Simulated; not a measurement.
Single-point calculation, with input and output: C2H10AlN

System: C2H10AlN (Al(NHMe2)H3).
Method: RKS HSE06-d4/STO-3G.

Some settings of this run were made unusual or wrong on purpose. The geometry was changed on purpose from one at this level: r2SCAN-D4/def2-SVP.

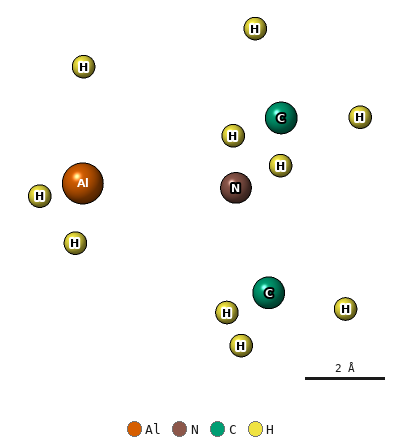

Fig. 1: The structure (ball-and-stick view, seen at a tilt).

Input
```yaml
crystal:
  periodic: [false, false, false]
  atoms:
    - {symbol: Al, position_ang: [0.026708, 0.671250, -3.595890]}
    - {symbol: N, position_ang: [0.366601, 0.549407, 0.410616]}
    - {symbol: C, position_ang: [1.891820, -1.351066, 1.718092]}
    - {symbol: C, position_ang: [-2.154004, 0.995304, 1.622112]}
    - {symbol: H, position_ang: [1.447349, 2.138007, 1.084000]}
    - {symbol: H, position_ang: [4.099355, -1.490521, 0.679408]}
    - {symbol: H, position_ang: [0.832428, -3.302274, 1.024240]}
    - {symbol: H, position_ang: [2.071549, -1.737342, 3.847800]}
    - {symbol: H, position_ang: [-2.326125, 1.021106, 3.674519]}
    - {symbol: H, position_ang: [-3.285599, 2.419420, 0.809336]}
    - {symbol: H, position_ang: [-3.215238, -0.834991, 1.067728]}
    - {symbol: H, position_ang: [3.065640, 0.687439, -4.104383]}
    - {symbol: H, position_ang: [-1.017955, 2.989454, -4.071193]}
    - {symbol: H, position_ang: [-1.124705, -2.332706, -3.933106]}
basis:
  gaussian: {orbitals: STO-3G}
hamiltonian: {xc: {name: HSE06}, dispersion: d4}
scf: {lower_state_search: off}
output: {forces: true}
```

Launch command:
```bash
dft run in.yaml --threads 4 --pin off --events-out ev --progress --plain --max-ram 3916MiB
```

Log
```
Functional definition: HSE06
  name "HSE06"
  cite "Heyd, Scuseria & Ernzerhof, J. Chem. Phys. 118, 8207 (2003) doi:10.1063/1.1564060"
  cite "Krukau, Vydrov, Izmaylov & Scuseria, J. Chem. Phys. 125, 224106 (2006) doi:10.1063/1.2404663"
  cite "Heyd & Scuseria, J. Chem. Phys. 120, 7274 (2004) doi:10.1063/1.1668634"
  cite "Ernzerhof & Perdew, J. Chem. Phys. 109, 3313 (1998) doi:10.1063/1.476928"
  cite "Perdew, Burke & Ernzerhof, Phys. Rev. Lett. 77, 3865 (1996) doi:10.1103/PhysRevLett.77.3865"
  parent pbe
  parameter a = 0.25
  parameter omega = 0.11/bohr
  # The whole range is PBE's own exchange, as in plane waves. The composition of these papers is wPBEh.
  exchange = pbe_x - a*pbe_x_sr(omega) + a*exact_x_sr(omega)
  correlation = pbe_c
these checks for a lower state are left out or cut short: stability, starts, cluster_reference, orbital_swaps, neighbouring_geometries, increment
402 factors; integrals over basis functions are off by at most 3.6e-5 eV
94 factors; integrals over basis functions are off by at most 2.2e-7 eV
mean field evaluation 1: about -10099.9625 eV, gradient 6.5e1 eV
mean field evaluation 2: about -9838.5839 eV, gradient 1.3e2 eV
mean field evaluation 4: about -9904.2564 eV, gradient 8.6e1 eV
mean field evaluation 8: about -10126.7428 eV, gradient 1.1e0 eV
mean field evaluation 16: about -10126.5934 eV, gradient 1.0e-5 eV
mean field -10126.59340144 eV, -372.1454434513 hartree, gradient 2.2e-6 eV, S^2 0.000000; 0 other end points of the search recorded, 0 dependent functions left out
the calculation of the forces begins
reference -10126.59344370 eV, -372.1454450044 hartree; 21, 21 occupied and 13, 13 virtual orbitals, 402 factors
Total energy: -10126.76597526 eV, -372.1517854224 hartree
Atom 0 at     0.026708     0.671250    -3.595890 Å, force    -0.206192     1.408154    -0.803522 eV/Å
Atom 1 at     0.366601     0.549407     0.410616 Å, force     1.888474     2.659109     3.489208 eV/Å
Atom 2 at     1.891820    -1.351066     1.718092 Å, force    -0.042072    -2.421465     0.517169 eV/Å
Atom 3 at    -2.154004     0.995304     1.622112 Å, force    -3.063525    -0.578704     0.519883 eV/Å
Atom 4 at     1.447349     2.138007     1.084000 Å, force    -2.614067    -3.771822    -1.541247 eV/Å
Atom 5 at     4.099355    -1.490521     0.679408 Å, force    -2.460135     0.239013     1.184028 eV/Å
Atom 6 at     0.832428    -3.302274     1.024240 Å, force     1.516592     2.871002     0.993058 eV/Å
Atom 7 at     2.071549    -1.737342     3.847800 Å, force    -0.348963     0.863566    -3.820672 eV/Å
Atom 8 at    -2.326125     1.021106     3.674519 Å, force     0.435193     0.083880    -4.389039 eV/Å
Atom 9 at    -3.285599     2.419420     0.809336 Å, force     2.740498    -3.223571     1.960589 eV/Å
Atom 10 at    -3.215238    -0.834991     1.067728 Å, force     1.951829     3.288654     0.968454 eV/Å
Atom 11 at     3.065640     0.687439    -4.104383 Å, force    -1.249091    -0.052498     0.246037 eV/Å
Atom 12 at    -1.017955     2.989454    -4.071193 Å, force     1.039428    -2.427390     0.536933 eV/Å
Atom 13 at    -1.124705    -2.332706    -3.933106 Å, force     0.412029     1.062070     0.139121 eV/Å
Dipole moment:    -0.021381     0.211073    -0.599397 e Å
Checks for a lower state left out: stability, starts, cluster_reference, orbital_swaps, neighbouring_geometries, increment
```

Outcome

```json
{"quantity": "outcome", "value": "converged"}
{"quantity": "total energy", "value": "−10126.7660 eV"}
{"quantity": "mean-field energy", "value": "−10126.5934 eV"}
{"quantity": "dispersion energy", "value": "−0.1725 eV"}
{"quantity": "largest force (length of the vector)", "value": "4.841 eV/Å"}
{"quantity": "dipole moment", "value": "3.05 D"}
{"quantity": "hardware", "value": "4 threads of Arm Neoverse V2, 23 GiB of memory available, shared host"}
{"quantity": "wall time", "value": "0.6 s (CPU time 1.9 s)"}
{"quantity": "peak memory", "value": "0.38 GiB"}
```

What went wrong

A setting was made wrong on purpose: the coordinates are scaled as if typed in the wrong unit. The program still converged; that alone doesn't make its numbers results for the intended system.
